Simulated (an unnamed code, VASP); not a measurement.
## Cr2CuO4: VASP beside the unnamed code

One calculation is typed for both programs; each brings its own data sets and cutoff. How far apart do they land?

Main program and level: unnamed code; plane waves, with VASP 6.6.1 beside it; single point at PBE, DFT+U.

**1. The structure**

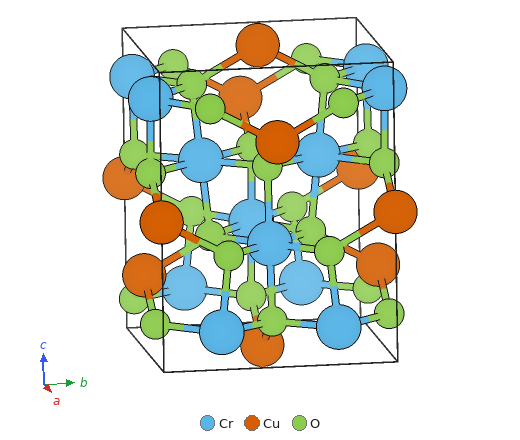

Start, viewed slightly off an axis; chromium blue, copper orange, oxygen green. This picture shows the conventional cell, with its axes. Some periodic images of atoms are drawn too.

As a file:

```xyz
14
Lattice="-3.0143 3.0143 3.8902 3.0143 -3.0143 3.8902 3.0143 3.0143 -3.8902" Properties=species:S:1:pos:R:3 pbc="T T T"
Cr    0.0000    4.5215    0.9725
Cr    1.5072    3.0143    2.9176
Cr    0.0000    1.5072    0.9725
Cr   -1.5072    3.0143    2.9176
Cu    0.0000    0.0000    3.8902
Cu    3.0143    0.0000    1.9451
O     0.0000    1.7178    2.9467
O     1.2966    0.0000    1.0016
O     3.0143    1.2966   -0.9434
O     4.7321    0.0000    1.0016
O     3.0143   -1.7178    2.8885
O     1.2966    3.0143    0.9434
O     3.0143    1.7178    2.8885
O     1.7178    0.0000    4.8336
```

**2. VASP: single point, PBE, DFT+U**

With cell and atoms fixed, the geometry can't cause a difference; cores, projectors, grids and the points listed under the comparison can.

Lines of VASP's logs that name or quote its potential files are left out.

File INCAR:

```
SYSTEM = Cr2CuO4
PREC = Normal
ENCUT = 480
EDIFF = 1E-06
NELM = 150
ISMEAR = -1
SIGMA = 0.1
LREAL = .FALSE.
ALGO = Normal
GGA = PE
NBANDS = 81
ISPIN = 2
MAGMOM = 3 -3 3 -3 1 -1 0 0 0 0 0 0 0 0
LDAU = .TRUE.
LDAUTYPE = 2
LDAUL = 2 2 -1
LDAUU = 3.5 6 0
LDAUJ = 0 0 0
LDAUPRINT = 1
LASPH = .TRUE.
LMAXMIX = 4
LORBIT = 11
LWAVE = .FALSE.
LCHARG = .TRUE.
KPAR = 4
AMIX = 0.2
BMIX = 1E-04
AMIX_MAG = 0.8
BMIX_MAG = 1E-04
```

File POSCAR:

```
Cr2CuO4
1.0
   -3.0143500000      3.0143500000      3.8901500000
    3.0143500000     -3.0143500000      3.8901500000
    3.0143500000      3.0143500000     -3.8901500000
Cr Cu O
4 2 8
Direct
    0.8750000000      0.1250000000      0.7500000000
    0.8750000000      0.6250000000      0.7500000000
    0.3750000000      0.1250000000      0.2500000000
    0.8750000000      0.1250000000      0.2500000000
    0.5000000000      0.5000000000      0.0000000000
    0.2500000000      0.7500000000      0.5000000000
    0.6636700000      0.3787400000      0.2849300000
    0.1287400000      0.3438100000      0.2150700000
    0.0938100000      0.3787400000      0.7150700000
    0.1287400000      0.9136700000      0.7849300000
    0.0863300000      0.8712600000      0.2150700000
    0.6212600000      0.3363300000      0.7150700000
    0.6561900000      0.8712600000      0.7849300000
    0.6212600000      0.9061900000      0.2849300000
```

File KPOINTS:

```
Automatic mesh
0
Gamma
6 6 6
0 0 0
```

PAW data sets: Cr_pv, Cu and O (PBE family, release 64).

Command:

```sh
> mpirun -np 4 vasp_std
```

Numbers of over 12 decimals in the logs are rounded to 6 here.

Output:

```text
[banner, memory and clock lines left out]
running    4 mpi-ranks, on    1 nodes
 distrk:  each k-point on    1 cores,    4 groups
 distr:  one band on    1 cores,    1 groups

 POSCAR found type information on POSCAR CrCuO
 POSCAR found :  3 types and      14 ions
 LDA part: xc-table for (Slater+PW92), standard interpolation
 POSCAR, INCAR and KPOINTS ok, starting setup
 FFT: planning ... GRIDC
 FFT: planning ... GRID_SOFT
 FFT: planning ... GRID
 WAVECAR not read
 entering main loop
       N       E                     dE             d eps       ncg     rms          rms(c)
DAV:   1     0.168417735203E+04    0.16842E+04   -0.56016E+04  9832   0.182E+03
DAV:   2     0.191599143544E+03   -0.14926E+04   -0.13724E+04  9936   0.539E+02
DAV:   3    -0.884352045610E+02   -0.28003E+03   -0.25475E+03 10202   0.228E+02
DAV:   4    -0.113166201914E+03   -0.24731E+02   -0.24138E+02 11917   0.714E+01
DAV:   5    -0.114330130587E+03   -0.11639E+01   -0.11607E+01 13295   0.166E+01    0.488E+01
DAV:   6    -0.961397334456E+02    0.18190E+02   -0.47896E+01 13376   0.457E+01    0.308E+01
DAV:   7    -0.949690076803E+02    0.11707E+01   -0.21660E+01 14324   0.581E+01    0.213E+01
DAV:   8    -0.953065603179E+02   -0.33755E+00   -0.63791E+00 14254   0.170E+01    0.172E+01
DAV:   9    -0.960497430451E+02   -0.74318E+00   -0.26069E+00 14173   0.181E+01    0.112E+01
DAV:  10    -0.957755822969E+02    0.27416E+00   -0.86663E-01 15215   0.291E+01    0.493E+00
DAV:  11    -0.959683305421E+02   -0.19275E+00   -0.12874E+00 14655   0.187E+01    0.223E+00
DAV:  12    -0.959532514631E+02    0.15079E-01   -0.29279E-01 14623   0.813E+00    0.100E+00
DAV:  13    -0.959553929810E+02   -0.21415E-02   -0.90522E-02 15504   0.315E+00    0.605E-01
DAV:  14    -0.959614082807E+02   -0.60153E-02   -0.12704E-02 14134   0.561E-01    0.462E-01
DAV:  15    -0.959632548644E+02   -0.18466E-02   -0.24280E-03 14176   0.127E+00    0.223E-01
DAV:  16    -0.959648785334E+02   -0.16237E-02   -0.36161E-03 15272   0.141E+00    0.816E-02
DAV:  17    -0.959652358150E+02   -0.35728E-03   -0.18477E-03 14096   0.200E-01    0.612E-02
DAV:  18    -0.959652992189E+02   -0.63404E-04   -0.14989E-04 15680   0.136E-01    0.417E-02
DAV:  19    -0.959653000393E+02   -0.82042E-06   -0.15862E-04 14632   0.328E-01    0.277E-02
DAV:  20    -0.959653128056E+02   -0.12766E-04   -0.90108E-05 14144   0.787E-02    0.156E-02
DAV:  21    -0.959653112288E+02    0.15768E-05   -0.52753E-06 10800   0.337E-02    0.844E-03
DAV:  22    -0.959653142482E+02   -0.30194E-05   -0.10000E-05 11392   0.280E-02    0.717E-03
DAV:  23    -0.959653143799E+02   -0.13167E-06   -0.11752E-06  7280   0.932E-03
   1 F= -.95965314E+02 E0= -.95964304E+02  d E =-.202031E-02  mag=    -0.0000
```

OUTCAR, selected parts (step 2):

```text
ion  position               nearest neighbor table
   1  0.875  0.125  0.750-   9 1.99  13 1.99   8 1.99  14 1.99  10 1.99  12 1.99   2 2.89   4 2.89
                             4 2.89   2 2.89   3 3.01   3 3.01
   2  0.875  0.625  0.750-  10 1.99  12 1.99   7 1.99  11 1.99   9 1.99  13 1.99   1 2.89   3 2.89
                             1 2.89   3 2.89   4 3.01   4 3.01
   3  0.375  0.125  0.250-   7 1.99  11 1.99  10 1.99   8 1.99  12 1.99  14 1.99   2 2.89   4 2.89
                             4 2.89   2 2.89   1 3.01   1 3.01
   4  0.875  0.125  0.250-   8 1.99  14 1.99  13 1.99   9 1.99   7 1.99  11 1.99   1 2.89   3 2.89
                             1 2.89   3 2.89   2 3.01   2 3.01
   5  0.500  0.500  0.000-   7 1.96   9 1.96  12 1.96  14 1.96
   6  0.250  0.750  0.500-   8 1.96  10 1.96  11 1.96  13 1.96
   7  0.664  0.379  0.285-   5 1.96   3 1.99   4 1.99   2 1.99
   8  0.129  0.344  0.215-   6 1.96   4 1.99   1 1.99   3 1.99
   9  0.094  0.379  0.715-   5 1.96   1 1.99   4 1.99   2 1.99
  10  0.129  0.914  0.785-   6 1.96   2 1.99   3 1.99   1 1.99
  11  0.086  0.871  0.215-   6 1.96   3 1.99   4 1.99   2 1.99
  12  0.621  0.336  0.715-   5 1.96   2 1.99   3 1.99   1 1.99
  13  0.656  0.871  0.785-   6 1.96   1 1.99   4 1.99   2 1.99
  14  0.621  0.906  0.285-   5 1.96   4 1.99   1 1.99   3 1.99

  LATTYP: Found a body centered tetragonal cell.
 ALAT       =     6.0287000000
 C/A-ratio  =     1.2905435666

 Subroutine GETGRP returns: Found 16 space group operations
 (whereof  8 operations were pure point group operations)

The static configuration has the point symmetry D_2d.
 The point group associated with its full space group is D_4h.

 Found     30 irreducible k-points:

   k-points           NKPTS =     30   k-points in BZ     NKDIM =     30   number of bands    NBANDS=     81

   dimension x,y,z NGX =    32 NGY =   32 NGZ =   32
   dimension x,y,z NGXF=    64 NGYF=   64 NGZF=   64

   ENCUT  =  480.0 eV  35.28 Ry    5.94 a.u.  10.31 10.31 10.31*2*pi/ulx,y,z

   NELECT =     118.0000    total number of electrons

 k-points in reciprocal lattice and weights: Automatic mesh
   0.00000000  0.00000000  0.00000000       0.005
   0.16666667  0.00000000  0.00000000       0.037
   0.33333333  0.00000000 -0.00000000       0.037
   0.50000000  0.00000000  0.00000000       0.019
   0.16666667  0.16666667  0.00000000       0.037
   0.33333333  0.16666667  0.00000000       0.074
   0.50000000  0.16666667 -0.00000000       0.074
  -0.33333333  0.16666667  0.00000000       0.074
  -0.16666667  0.16666667  0.00000000       0.019
[...]
-0.33333333 -0.33333333  0.33333333       0.009
   0.50000000  0.50000000  0.50000000       0.005

atom =   1  type =  1  l = 2

 onsite density matrix

spin component  1

  0.3048  0.0000 -0.0000 -0.0314 -0.0000
  0.0000  0.9315  0.0688 -0.0000  0.0006
 -0.0000  0.0688  0.3301  0.0000 -0.0304
 -0.0314 -0.0000  0.0000  0.9396 -0.0000
 -0.0000  0.0006 -0.0304 -0.0000  0.9460

spin component  2

  0.2320 -0.0000  0.0000  0.0097 -0.0000
 -0.0000  0.0572 -0.0196  0.0000 -0.0018
  0.0000 -0.0196  0.2275  0.0000  0.0116
  0.0097  0.0000  0.0000  0.0535 -0.0000
 -0.0000 -0.0018  0.0116 -0.0000  0.0513

 occupancies and eigenvectors

  o =  0.0505  v =  0.0000  0.0000  0.0000  0.0000  0.0000  0.0000  0.1227 -0.0513  0.0000  0.9911      0.0000  0.0000  0.0000  0.0000  0.0000  0.0000  0.0000  0.0000  0.0000  0.0000
  o =  0.0529  v =  0.0000  0.0000  0.0000  0.0000  0.0000  0.0540  0.0000 -0.0000 -0.9985  0.0000      0.0000  0.0000  0.0000  0.0000  0.0000  0.0000  0.0000  0.0000  0.0000  0.0000
  o =  0.0550  v =  0.0000  0.0000  0.0000  0.0000  0.0000  0.0000 -0.9860 -0.1198  0.0000  0.1159      0.0000  0.0000  0.0000  0.0000  0.0000  0.0000  0.0000  0.0000  0.0000  0.0000
  o =  0.2305  v =  0.0000  0.0000  0.0000  0.0000  0.0000  0.0000  0.1128 -0.9915  0.0000 -0.0653      0.0000  0.0000  0.0000  0.0000  0.0000  0.0000  0.0000  0.0000  0.0000  0.0000
[...]
o =  1.0024  v =  0.0000  0.0000  0.0000  0.0000  0.0000  0.0000  0.0000 -0.0145  0.0000 -0.9999      0.0000  0.0000  0.0000  0.0000  0.0000  0.0000  0.0000  0.0000  0.0000  0.0000

 average (electrostatic) potential at core
       1 -70.4193       2 -70.4193       3 -70.4193       4 -70.4193       5 -65.2787
       6 -65.2787       7 -69.2037       8 -69.2037       9 -69.2037      10 -69.2037
      11 -69.1529      12 -69.1529      13 -69.1529      14 -69.1529

 E-fermi :   5.8613

 spin component 1
 k-point     1 :       0.0000    0.0000    0.0000
  band No.  band energies     occupation
    ...
     55       4.4642      1.00000
     56       4.4904      1.00000
     57       4.5852      1.00000
     58       4.6161      1.00000
     59       4.6385      1.00000
     60       6.6410      0.00041
     61       9.1373      0.00000
     62       9.2364      0.00000
     63       9.2892      0.00000
     64       9.2941      0.00000
    ...

 k-point     2 :       0.1667    0.0000    0.0000
  band No.  band energies     occupation
    ...
     55       4.3921      1.00000
     56       4.4157      1.00000
     57       4.5694      1.00000
     58       4.6928      0.99999
     59       4.8018      0.99997
     60       6.6502      0.00037
     61       9.1015      0.00000
     62       9.1708      0.00000
     63       9.2638      0.00000
     64       9.4012      0.00000
    ...

 k-point     3 :       0.3333    0.0000   -0.0000
  band No.  band energies     occupation
    ...
     55       4.4170      1.00000
     56       4.5742      1.00000
     57       4.6432      0.99999
     58       4.8276      0.99997
     59       4.8793      0.99995
     60       6.6765      0.00029
     61       8.9484      0.00000
     62       9.1472      0.00000
     63       9.2200      0.00000
     64       9.3507      0.00000
    ...

 k-point     4 :       0.5000    0.0000    0.0000
  band No.  band energies     occupation
    ...
     55       4.4993      1.00000
     56       4.5713      1.00000
     57       4.7365      0.99999
     58       4.8785      0.99995
     59       4.8875      0.99994
     60       6.6922      0.00025
     61       8.8719      0.00000
     62       9.1514      0.00000
     63       9.2381      0.00000
     64       9.2513      0.00000
    ...

 k-point     5 :       0.1667    0.1667    0.0000
  band No.  band energies     occupation
    ...
     55       4.3904      1.00000
     56       4.5044      1.00000
     57       4.6605      0.99999
     58       4.7751      0.99998
     59       4.9546      0.99988
     60       6.6455      0.00039
     61       9.0285      0.00000
     62       9.1760      0.00000
     63       9.2169      0.00000
     64       9.4410      0.00000
    ...

 k-point     6 :       0.3333    0.1667    0.0000
  band No.  band energies     occupation
    ...
     55       4.5271      1.00000
     56       4.5988      1.00000
     57       4.6938      0.99999
     58       4.8479      0.99996
     59       5.0057      0.99981
     60       6.6736      0.00030
     61       8.9277      0.00000
     62       9.0855      0.00000
     63       9.1737      0.00000
     64       9.3213      0.00000
    ...

  Total        8.2941457      8.2941457      7.9781327      0.0000000      0.0000000      0.0000000
  in kB       93.9871646     93.9871646     90.4061856      0.0000000      0.0000000      0.0000000
  external PRESSURE =      92.7935050 kB  Pullay stress =       0.0000000 kB

  energy-cutoff  :      480.00
  volume of cell :      141.39
      direct lattice vectors                 reciprocal lattice vectors
    -3.014350000  3.014350000  3.890150000     0.000000000  0.165873240  0.128529748
     3.014350000 -3.014350000  3.890150000     0.165873240  0.000000000  0.128529748
     3.014350000  3.014350000 -3.890150000     0.165873240  0.165873240  0.000000000

 POSITION                                       TOTAL-FORCE (eV/Angst)
 -----------------------------------------------------------------------------------
      0.00000      4.52152      0.97254         0.000000      0.035952     -0.076386
      1.50717      3.01435      2.91761        -0.035952     -0.000000     -0.076386
      0.00000      1.50717      0.97254         0.000000     -0.035952     -0.076386
     -1.50717      3.01435      2.91761         0.035952     -0.000000     -0.076386
      0.00000      0.00000      3.89015         0.000000     -0.000000     -0.074958
      3.01435      0.00000      1.94508         0.000000     -0.000000     -0.074958
      0.00000      1.71776      2.94671         0.000000     -0.445981      0.424803
      1.29659      0.00000      1.00164         0.445981     -0.000000      0.424803
      3.01435      1.29659     -0.94344         0.000000      0.445981      0.424803
      4.73211      0.00000      1.00164        -0.445981     -0.000000      0.424803
      3.01435     -1.71776      2.88851         0.000000      0.389264     -0.310938
      1.29659      3.01435      0.94344         0.389264     -0.000000     -0.310938
      3.01435      1.71776      2.88851        -0.000000     -0.389264     -0.310938
      1.71776      0.00000      4.83359        -0.389264     -0.000000     -0.310938
 -----------------------------------------------------------------------------------
    total drift:                                0.000001      0.000001      0.000469

  FREE ENERGIE OF THE ION-ELECTRON SYSTEM (eV)
  ---------------------------------------------------
  free  energy   TOTEN  =       -95.9653143799 eV

  energy  without entropy=      -95.9632940653  energy(sigma->0) =      -95.96430422

 total charge
# of ion       s       p       d       tot
------------------------------------------
    1        0.312   6.371   4.041  10.724
    2        0.312   6.371   4.041  10.724
    3        0.312   6.371   4.041  10.724
    4        0.312   6.371   4.041  10.724
    5        0.349   0.388   9.104   9.841
    6        0.349   0.388   9.104   9.841
    7        1.559   3.513   0.000   5.072
    8        1.559   3.513   0.000   5.072
    9        1.559   3.513   0.000   5.072
   10        1.559   3.513   0.000   5.072
   11        1.558   3.515   0.000   5.074
   12        1.558   3.515   0.000   5.074
   13        1.558   3.515   0.000   5.074
   14        1.558   3.515   0.000   5.074
--------------------------------------------------
tot         14.416  54.372  34.372 103.160

 magnetization (x)
# of ion       s       p       d       tot
------------------------------------------
    1        0.022   0.030   2.825   2.877
    2       -0.022  -0.030  -2.825  -2.877
    3        0.022   0.030   2.825   2.877
    4       -0.022  -0.030  -2.825  -2.877
    5        0.001   0.011   0.735   0.747
    6       -0.001  -0.011  -0.735  -0.747
    7        0.004   0.045   0.000   0.049
    8       -0.004  -0.045   0.000  -0.049
    9        0.004   0.045   0.000   0.049
   10       -0.004  -0.045   0.000  -0.049
   11       -0.002  -0.026   0.000  -0.028
   12        0.002   0.026   0.000   0.028
   13       -0.002  -0.026   0.000  -0.028
   14        0.002   0.026   0.000   0.028
--------------------------------------------------
tot          0.000   0.000  -0.000  -0.000

[... 6 further parts left out ...]
```

The run ends at a pressure of 9.28 GPa, with forces up to 0.62 eV/Å.

(Continued in part 2 of 2.)

[Lines on the potential files, build, host, timing and source positions are cut from VASP's logs without a mark.]

[Logs are printed without paths, hosts, clocks, repeated set-up lines and the standing remarks that a program may print on its own settings, such as how far it seeks lower states.]

[Hosts, paths, dates, database ids (printed as entryN), source tags and the programs' standing remarks are cut or masked in the printed files.]
